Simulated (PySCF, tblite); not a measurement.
# C4H4N2: vibronic structure

What do calculations give for the vibronic structure of C4H4N2 (`c1cnccn1`)?

Programs: tblite 0.8.0 and PySCF 2.14.0, with routines of our own; each step states its level. All values are computed. Atoms count from 0.

**What is known from experiment.**

Pyrazine is a planar aromatic ring with two nitrogen atoms opposite each other, whose lone pairs (n) lie in the ring plane and whose π orbitals extend above and below it.

X-ray absorption of the vapour probes the empty orbitals from the 1s levels. At the carbon K-edge, the ground state has pre-edge peaks at 285.3 eV (1s → 1π*) and 285.8 eV (1s → 2π*), a σ*/Rydberg shoulder near 288.2 eV and a 3π* peak near 289.1 eV [2]. At the nitrogen K-edge, the 1π* and 3π* peaks lie at 398.7 and 402.9 eV [2]. The pre-edge positions come from earlier synchrotron work, to which the energy scale was aligned [2]. The 1π*–3π* separations, 3.8 eV for carbon and 4.2 eV for nitrogen, are unaffected by a uniform offset. A non-relativistic calculation should place the absolute energies too low, by roughly 0.1 eV for carbon and 0.2 eV for nitrogen.

Excitation at 266 nm opens vacancies in the π and n orbitals, giving transient bands assigned with the help of calculated spectra [2]:

- **¹B₂u (ππ*):** C 1s → π at 281.4 eV, seen only in about the first 50 fs [2].
- **¹B₃u (nπ*):** C 1s → π* at 287.2 eV; N 1s → n, 1π* and 3π* near 395.3, 397.6 and 401 eV [2].
- **¹Au (nπ*):** C 1s → π* at 284.2 eV; N 1s → n and 1π* at about 396.4 and 399.5 eV [2].

A carbon 1s → n band centred at 282.2 eV, initially broad, is shared by both nπ* states [2]. These bands belong to moving molecules, so a spectrum computed at one fixed geometry is not their direct counterpart.

The ring mode Q6a in S₁ (¹B₃u) appears as quantum beats in time-resolved photoelectron imaging of a molecular beam. Their Fourier transform gives 560 ± 40 cm⁻¹ for pyrazine-h4 and 550 ± 40 cm⁻¹ for pyrazine-d4, assigned by agreement with the known S₁ frequencies [1]. The difference lies well within the uncertainties and does not determine the isotope shift.

Sources

[1] "Ultrafast Internal Conversion of Aromatic Molecules Studied by Photoelectron Spectroscopy using Sub-20 fs Laser Pulses" (2014, doi:10.3390/molecules19022410)
[2] "Electronic dynamics created at conical intersections and its dephasing in aqueous solution" (2024, doi:10.1038/s41567-024-02703-w)

This is context; the session makes no direct comparison.

## Step 1: The starting structure

10 atoms, charge 0, multiplicity 1; geometry from: force field or distance geometry start.

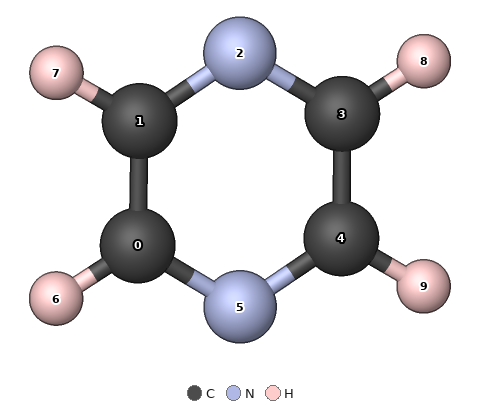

The starting geometry (carbon dark grey, nitrogen light blue, hydrogen pink).

## Step 2: Relaxing the molecule with GFN2-xTB

Job settings and geometry (Å):

```
{"job": {"kind": "relax", "xc": "GFN2-xTB", "basis": "xTB"}, "charge": 0, "multiplicity": 1}
C      1.117300    -0.746000     0.034200
C      1.166300     0.645100     0.009400
N      0.072600     1.412500    -0.014800
C     -1.110400     0.750300    -0.047200
C     -1.173200    -0.642600    -0.015200
N     -0.069400    -1.417200     0.012000
H      2.006400    -1.347600     0.061300
H      2.125500     1.170000     0.040200
H     -2.001700     1.347100    -0.067400
H     -2.124400    -1.166900    -0.035100
```

On the command line:

```bash
OMP_NUM_THREADS=1 python excited_run.py task.json out
```

This one command runs all jobs of the session in turn.

Log:

```text
step      E/eV     max force
  0    -446.57043    1.810
  1    -446.64608    0.719
  2    -446.65986    0.281
  3    -446.66579    0.110
  4    -446.66675    0.081
  5    -446.66758    0.079
  6    -446.66830    0.055
  7    -446.66861    0.039
  8    -446.66876    0.038
  9    -446.66890    0.050
 10    -446.66901    0.035
 11    -446.66904    0.010
 12    -446.66904    0.005
```

Relaxation path:

```
step  energy from step 0 (eV)  largest force (eV/Å)
   0                   0.0000                1.8104
   1                  -0.0756                0.7187
   2                  -0.0894                0.2807
   3                  -0.0954                0.1102
   4                  -0.0963                0.0815
   5                  -0.0971                0.0787
   6                  -0.0979                0.0551
   7                  -0.0982                0.0394
   8                  -0.0983                0.0382
   9                  -0.0985                0.0502
  10                  -0.0986                0.0351
  11                  -0.0986                0.0103
  12                  -0.0986                0.0046
```

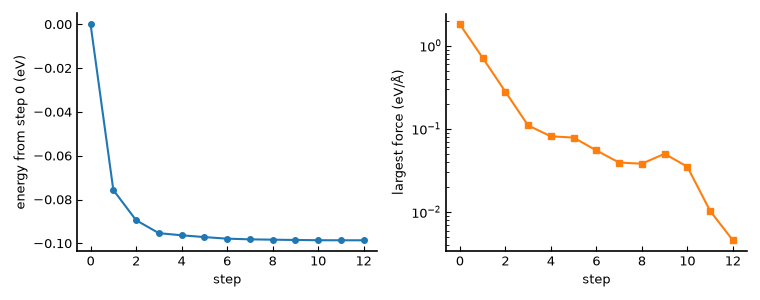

Energy and force, step by step.

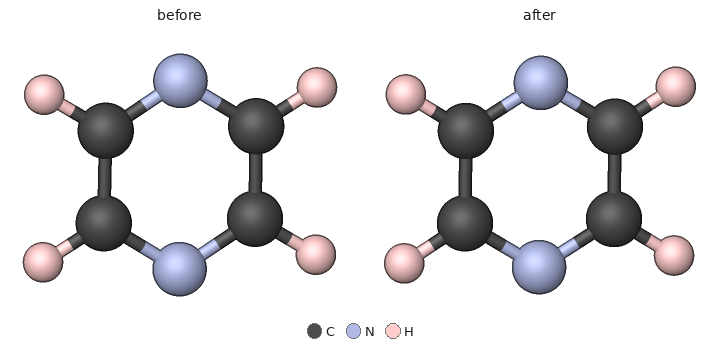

Before and after, at one scale.

Distances of close pairs at the start and the end, largest changes first:

```
 bond  before (Å)  after (Å)  change (Å)
C0–N5       1.364      1.324      -0.040
N2–C3       1.356      1.324      -0.032
C4–N5       1.349      1.324      -0.025
C1–H7       1.094      1.081      -0.013
C1–N2       1.336      1.324      -0.012
C3–H8       1.073      1.081      +0.009
C0–H6       1.074      1.081      +0.008
C3–C4       1.395      1.389      -0.005
```

The end geometry stands in the next job.

## Step 3: Vibrational analysis with GFN2-xTB

Job settings and geometry (Å):

```
{"job": {"kind": "ir", "xc": "GFN2-xTB", "basis": "xTB"}, "charge": 0, "multiplicity": 1}
C      1.097180    -0.744340     0.032723
C      1.160006     0.643527     0.017819
N      0.063724     1.385006    -0.019024
C     -1.095352     0.745334    -0.038882
C     -1.158291    -0.642512    -0.020771
N     -0.061911    -1.383965     0.013517
H      1.985319    -1.360640     0.060349
H      2.100148     1.177464     0.035139
H     -1.983522     1.361419    -0.069298
H     -2.098418    -1.176638    -0.034100
```

Log:

```text
mode    cm-1     km/mol
  1     240.9      0.01
  2     387.9     23.64
  3     579.5      0.00
  4     657.5      0.00
  5     726.7      0.00
  6     750.6      3.53
  7     906.7      0.00
  8     907.4      0.00
  9     914.6      0.01
 10    1009.8     44.74
 11    1090.5      0.00
 12    1097.3      6.13
 13    1130.6      6.32
 14    1197.8      0.00
 15    1229.3     17.54
 16    1250.6      0.00
 17    1350.9     19.51
 18    1436.6     34.15
 19    1530.5      0.00
 20    1583.1      0.00
 21    3058.2     19.15
 22    3061.9      0.02
 23    3068.1      0.01
 24    3069.1     86.49
```

Which atoms move in the most intense modes:

```
cm⁻¹  km/mol                               atoms
 388    23.6                    N5 32 %, N2 32 %
1010    44.7  N2 22 %, N5 21 %, C4 12 %, C0 12 %
1131     6.3  H7 16 %, H9 16 %, H8 16 %, H6 16 %
1229    17.5  C0 17 %, C1 17 %, C3 17 %, C4 17 %
1351    19.5  N2 14 %, N5 14 %, C0 10 %, C4 10 %
1437    34.1  C4 14 %, C3 14 %, C1 14 %, C0 14 %
3058    19.1  H6 25 %, H8 24 %, H9 23 %, H7 22 %
3069    86.5  H7 25 %, H9 23 %, H8 23 %, H6 22 %
```

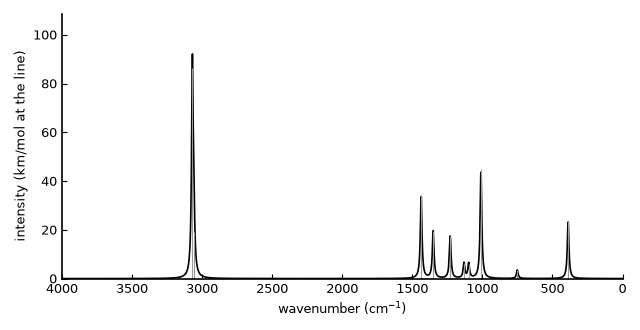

The infrared spectrum from these modes, unscaled. Lines are broadened to a width of 14 cm⁻¹ (Lorentzian).

## Step 4: Vibronic structure: TDDFT PBE0/def2-SVP

The job, as its differences from that of step 3:

```diff
@@ -1,2 +1,2 @@
-{"job": {"kind": "ir", "xc": "GFN2-xTB", "basis": "xTB"}, "charge": 0, "multiplicity": 1}
+{"job": {"kind": "vib", "xc": "PBE0", "basis": "def2-SVP", "tda": false}, "charge": 0, "multiplicity": 1}
 C      1.097180    -0.744340     0.032723
```

With the program's defaults for keys left out, this is: TDDFT PBE0/def2-SVP vertical-gradient vibronic structure (displaced harmonic oscillators, Condon), gas phase.

Log:

```text
final grid: 40848 points
cycle   1  E = -263.7986626223  dE =  1.084e+00  |g| = 2.478e-01  |ddm| = 3.622e+00
cycle   2  E = -263.7966316112  dE =  2.031e-03  |g| = 2.878e-01  |ddm| = 6.452e-01
cycle   3  E = -263.8141268169  dE = -1.750e-02  |g| = 5.655e-02  |ddm| = 3.003e-01
cycle   4  E = -263.8147938946  dE = -6.671e-04  |g| = 9.151e-03  |ddm| = 4.370e-02
cycle   5  E = -263.8148137893  dE = -1.989e-05  |g| = 3.309e-03  |ddm| = 1.311e-02
cycle   6  E = -263.8148164538  dE = -2.664e-06  |g| = 2.467e-04  |ddm| = 3.547e-03
cycle   7  E = -263.8148164687  dE = -1.488e-08  |g| = 5.162e-05  |ddm| = 2.981e-04
cycle   8  E = -263.8148164687  dE = -2.444e-11  |g| = 5.303e-05  |ddm| = 1.090e-04
cycle   9  E = -263.8148164694  dE = -7.177e-10  |g| = 3.189e-06  |ddm| = 5.405e-05
converged SCF energy = -263.8148164694

Singlet excitations (eV, f): 4.013 (0.0053)  4.578 (0.0000)  5.671 (0.0001)  5.739 (0.0875)  6.375 (0.0000)  6.797 (0.0932)

State S1  4.0126 eV  f = 0.00527  H->L 1.00
  relaxed dipole 0.002 D, largest gradient of the excitation energy 0.0186 Eh/bohr
  mode    cm-1        S   lambda/meV  Raman
   14   1197.8    0.3889      57.8   1.000
    3    579.5    0.6358      45.7   0.383
   20   1583.1    0.0084       1.6   0.038
   11   1090.5    0.0110       1.5   0.023
  reorganisation energy 0.1070 eV, total S 1.046, 0-0 3.9056 eV
  absorption maximum 3.906 eV, width 0.176 eV

State S4  5.7390 eV  f = 0.08755  H-1->L 0.86, H-3->L+1 0.13
  relaxed dipole 0.002 D, largest gradient of the excitation energy 0.0516 Eh/bohr
  mode    cm-1        S   lambda/meV  Raman
   11   1090.5    0.7582     102.5   1.000
    3    579.5    1.3988     100.5   0.521
   14   1197.8    0.0672      10.0   0.107
   20   1583.1    0.0271       5.3   0.075
    1    240.9    0.0128       0.4   0.001
  reorganisation energy 0.2189 eV, total S 2.265, 0-0 5.5201 eV
  absorption maximum 5.660 eV, width 0.360 eV

State S6  6.7966 eV  f = 0.09317  H-1->L+1 0.82, H-3->L 0.16
  relaxed dipole 0.002 D, largest gradient of the excitation energy 0.0679 Eh/bohr
  mode    cm-1        S   lambda/meV  Raman
   11   1090.5    1.2751     172.4   0.911
   20   1583.1    0.6641     130.3   1.000
    3    579.5    0.1826      13.1   0.037
   23   3068.1    0.0067       2.5   0.038
   14   1197.8    0.0102       1.5   0.009
  reorganisation energy 0.3200 eV, total S 2.140, 0-0 6.4766 eV
  absorption maximum 6.613 eV, width 0.488 eV

State T1  3.2397 eV  f = 0.00000  H->L 0.98
  relaxed dipole 0.002 D, largest gradient of the excitation energy 0.0201 Eh/bohr
  mode    cm-1        S   lambda/meV  Raman
   14   1197.8    0.3358      49.9   1.000
    3    579.5    0.4361      31.3   0.304
   11   1090.5    0.0146       2.0   0.036
  reorganisation energy 0.0843 eV, total S 0.790, 0-0 3.1555 eV
  absorption maximum 3.155 eV, width 0.038 eV
```

It took 29 s on 1 thread of Intel Xeon at 2.50GHz, shared host.

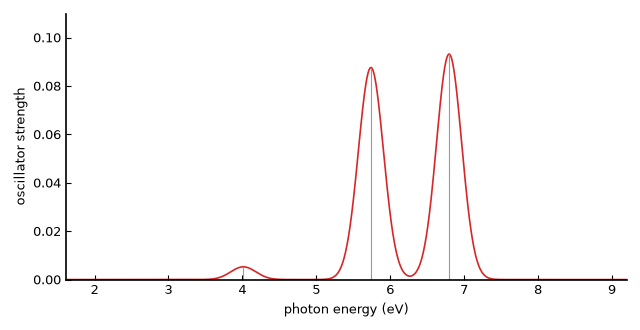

Absorption lines of the singlets. Lines are broadened to a width of 0.40 eV (Gaussian).

## Step 5: Vibronic structure: TDDFT PBE0/6-31G

The job, as its differences from that of step 4:

```diff
@@ -1,2 +1,2 @@
-{"job": {"kind": "vib", "xc": "PBE0", "basis": "def2-SVP", "tda": false}, "charge": 0, "multiplicity": 1}
+{"job": {"kind": "vib", "xc": "PBE0", "basis": "6-31G", "tda": false, "temperature": 400, "fwhm_ev": 0.02}, "charge": 0, "multiplicity": 1}
 C      1.097180    -0.744340     0.032723
```

Level: TDDFT PBE0/6-31G vertical-gradient vibronic structure (displaced harmonic oscillators, Condon), gas phase.

Log:

```text
final grid: 40848 points
cycle   1  E = -263.8994611978  dE =  1.226e+00  |g| = 2.255e-01  |ddm| = 3.471e+00
cycle   2  E = -263.8969962041  dE =  2.465e-03  |g| = 2.890e-01  |ddm| = 8.392e-01
cycle   3  E = -263.9154525947  dE = -1.846e-02  |g| = 3.477e-02  |ddm| = 3.301e-01
cycle   4  E = -263.9157109677  dE = -2.584e-04  |g| = 1.035e-02  |ddm| = 3.362e-02
cycle   5  E = -263.9157406685  dE = -2.970e-05  |g| = 9.573e-04  |ddm| = 1.605e-02
cycle   6  E = -263.9157410026  dE = -3.342e-07  |g| = 7.266e-05  |ddm| = 2.068e-03
cycle   7  E = -263.9157410038  dE = -1.147e-09  |g| = 5.381e-05  |ddm| = 2.216e-04
cycle   8  E = -263.9157410045  dE = -7.005e-10  |g| = 1.374e-05  |ddm| = 7.438e-05
converged SCF energy = -263.9157410045

Singlet excitations (eV, f): 3.917 (0.0087)  4.422 (0.0000)  5.663 (0.0000)  5.889 (0.0732)  6.285 (0.0000)  7.057 (0.0872)

State S1  3.9169 eV  f = 0.00868  H->L 1.00
  relaxed dipole 0.002 D, largest gradient of the excitation energy 0.0169 Eh/bohr
  mode    cm-1        S   lambda/meV  Raman
   14   1197.8    0.3539      52.6   1.000
    3    579.5    0.7160      51.4   0.473
   20   1583.1    0.0209       4.1   0.103
   11   1090.5    0.0079       1.1   0.019
  reorganisation energy 0.1094 eV, total S 1.100, 0-0 3.8075 eV
  absorption maximum 3.808 eV, width 0.160 eV

State S4  5.8890 eV  f = 0.07323  H-1->L 0.85, H-3->L+1 0.15
  relaxed dipole 0.003 D, largest gradient of the excitation energy 0.0538 Eh/bohr
  mode    cm-1        S   lambda/meV  Raman
   11   1090.5    0.8702     117.7   1.000
    3    579.5    1.3879      99.7   0.450
   14   1197.8    0.0684      10.2   0.095
   20   1583.1    0.0321       6.3   0.078
  reorganisation energy 0.2341 eV, total S 2.360, 0-0 5.6549 eV
  absorption maximum 5.795 eV, width 0.356 eV

State S6  7.0574 eV  f = 0.08720  H-1->L+1 0.82, H-3->L 0.16
  relaxed dipole 0.002 D, largest gradient of the excitation energy 0.0703 Eh/bohr
  mode    cm-1        S   lambda/meV  Raman
   11   1090.5    1.4529     196.4   1.000
   20   1583.1    0.6897     135.4   1.000
    3    579.5    0.2230      16.0   0.043
   23   3068.1    0.0077       2.9   0.042
   14   1197.8    0.0073       1.1   0.006
  reorganisation energy 0.3519 eV, total S 2.382, 0-0 6.7055 eV
  absorption maximum 6.841 eV, width 0.480 eV

State T1  3.0792 eV  f = 0.00000  H->L 0.98
  relaxed dipole 0.002 D, largest gradient of the excitation energy 0.0178 Eh/bohr
  mode    cm-1        S   lambda/meV  Raman
   14   1197.8    0.2941      43.7   1.000
    3    579.5    0.4525      32.5   0.360
   11   1090.5    0.0086       1.2   0.024
  reorganisation energy 0.0779 eV, total S 0.757, 0-0 3.0013 eV
  absorption maximum 3.001 eV, width 0.082 eV
```

Run time: 19 s. Hardware: 1 thread of Intel Xeon at 2.50GHz, shared host.

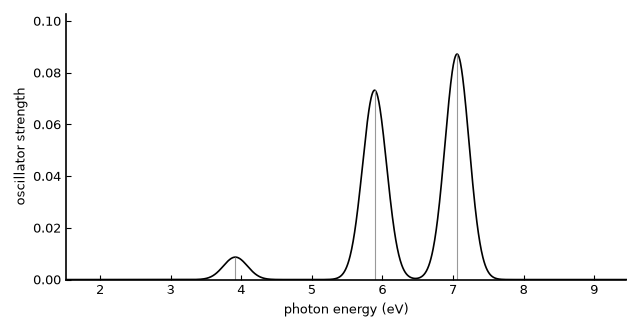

Absorption lines of the singlets. Lines are broadened to a width of 0.40 eV (Gaussian).

## Step 6: Vibronic structure: TDDFT PBE0/def2-SVP

The job, as its differences from that of step 5:

```diff
@@ -1,2 +1,2 @@
-{"job": {"kind": "vib", "xc": "PBE0", "basis": "6-31G", "tda": false, "temperature": 400, "fwhm_ev": 0.02}, "charge": 0, "multiplicity": 1}
+{"job": {"kind": "vib", "xc": "PBE0", "basis": "def2-SVP", "tda": false, "nstates": 2, "grid": 3}, "charge": 0, "multiplicity": 1}
 C      1.097180    -0.744340     0.032723
```

Level: TDDFT PBE0/def2-SVP vertical-gradient vibronic structure (displaced harmonic oscillators, Condon), gas phase.

Log:

```text
coarse grid: 8952 points
cycle   1  E = -263.7672816041  dE =  1.084e+00  |g| = 2.505e-01  |ddm| = 3.623e+00
cycle   2  E = -263.7650387588  dE =  2.243e-03  |g| = 2.923e-01  |ddm| = 6.535e-01
cycle   3  E = -263.7830944616  dE = -1.806e-02  |g| = 5.703e-02  |ddm| = 3.047e-01
cycle   4  E = -263.7837704056  dE = -6.759e-04  |g| = 9.748e-03  |ddm| = 4.453e-02
cycle   5  E = -263.7837930320  dE = -2.263e-05  |g| = 3.399e-03  |ddm| = 1.362e-02
cycle   6  E = -263.7837958200  dE = -2.788e-06  |g| = 2.441e-04  |ddm| = 3.636e-03
final grid: 123512 points
cycle   7  E = -263.8148451809  dE = -2.477e-05  |g| = 5.307e-03  |ddm| = 2.249e-02
cycle   8  E = -263.8148450783  dE =  1.026e-07  |g| = 5.607e-03  |ddm| = 1.166e-02
cycle   9  E = -263.8148524017  dE = -7.323e-06  |g| = 1.029e-03  |ddm| = 5.767e-03
cycle  10  E = -263.8148526365  dE = -2.348e-07  |g| = 1.596e-04  |ddm| = 9.046e-04
cycle  11  E = -263.8148526415  dE = -5.011e-09  |g| = 2.305e-05  |ddm| = 1.275e-04
cycle  12  E = -263.8148526416  dE = -3.558e-11  |g| = 1.858e-05  |ddm| = 3.980e-05
converged SCF energy = -263.8148526416

Singlet excitations (eV, f): 4.013 (0.0053)  4.578 (0.0000)

State S1  4.0125 eV  f = 0.00527  H->L 1.00
  relaxed dipole 0.002 D, largest gradient of the excitation energy 0.0186 Eh/bohr
  mode    cm-1        S   lambda/meV  Raman
   14   1197.8    0.3888      57.7   1.000
    3    579.5    0.6370      45.8   0.383
   20   1583.1    0.0084       1.6   0.038
   11   1090.5    0.0109       1.5   0.023
  reorganisation energy 0.1070 eV, total S 1.047, 0-0 3.9055 eV
  absorption maximum 3.906 eV, width 0.176 eV

State T1  3.2397 eV  f = 0.00000  H->L 0.98
  relaxed dipole 0.002 D, largest gradient of the excitation energy 0.0201 Eh/bohr
  mode    cm-1        S   lambda/meV  Raman
   14   1197.8    0.3357      49.9   1.000
    3    579.5    0.4373      31.4   0.305
   11   1090.5    0.0146       2.0   0.036
  reorganisation energy 0.0843 eV, total S 0.791, 0-0 3.1553 eV
  absorption maximum 3.155 eV, width 0.038 eV
```

Wall time 48 s (1 thread of Intel Xeon at 2.50GHz, shared host).

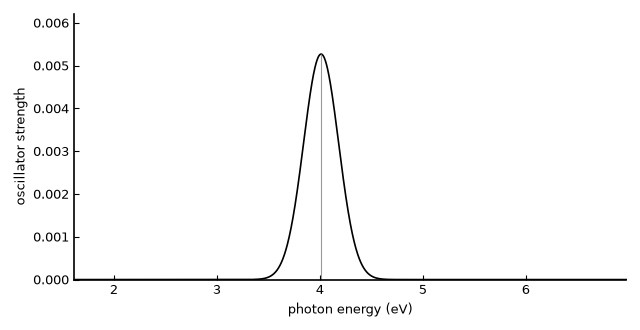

Absorption lines of the singlets. Lines are broadened to a width of 0.40 eV (Gaussian).

## Step 7: Results

| quantity | value |
| --- | --- |
| strongest single infrared mode (GFN2-xTB) | 3069 cm⁻¹, 86 km/mol |
| zero-point energy (GFN2-xTB) | 46.1 kcal/mol |
| S1: vertical, reorganisation, 0-0, total S (step 4, TDDFT PBE0/def2-SVP, modes from GFN2-xTB) | 4.01, 0.11, 3.91 eV; 1.0 |
| S4: vertical, reorganisation, 0-0, total S (step 4, TDDFT PBE0/def2-SVP, modes from GFN2-xTB) | 5.74, 0.22, 5.52 eV; 2.3 |
| S6: vertical, reorganisation, 0-0, total S (step 4, TDDFT PBE0/def2-SVP, modes from GFN2-xTB) | 6.80, 0.32, 6.48 eV; 2.1 |
| S1: vertical, reorganisation, 0-0, total S (step 5, TDDFT PBE0/6-31G, modes from GFN2-xTB) | 3.92, 0.11, 3.81 eV; 1.1 |
| S4: vertical, reorganisation, 0-0, total S (step 5, TDDFT PBE0/6-31G, modes from GFN2-xTB) | 5.89, 0.23, 5.65 eV; 2.4 |
| S6: vertical, reorganisation, 0-0, total S (step 5, TDDFT PBE0/6-31G, modes from GFN2-xTB) | 7.06, 0.35, 6.71 eV; 2.4 |
| S1: vertical, reorganisation, 0-0, total S (step 6, TDDFT PBE0/def2-SVP, modes from GFN2-xTB) | 4.01, 0.11, 3.91 eV; 1.0 |
| T1: vertical, reorganisation, 0-0, total S (step 6, TDA PBE0/def2-SVP, modes from GFN2-xTB) | 3.24, 0.08, 3.16 eV; 0.8 |

What this shows: No mode is imaginary among the 24: a minimum at this level. GFN2-xTB is a fitted tight-binding method: band positions and strengths are rough. Its intensities can rank the bands wrongly. The vibronic model keeps the ground-state modes (from xTB) and shifts them along the gradient alone, so it can miss much of the relaxation that a full optimisation finds.
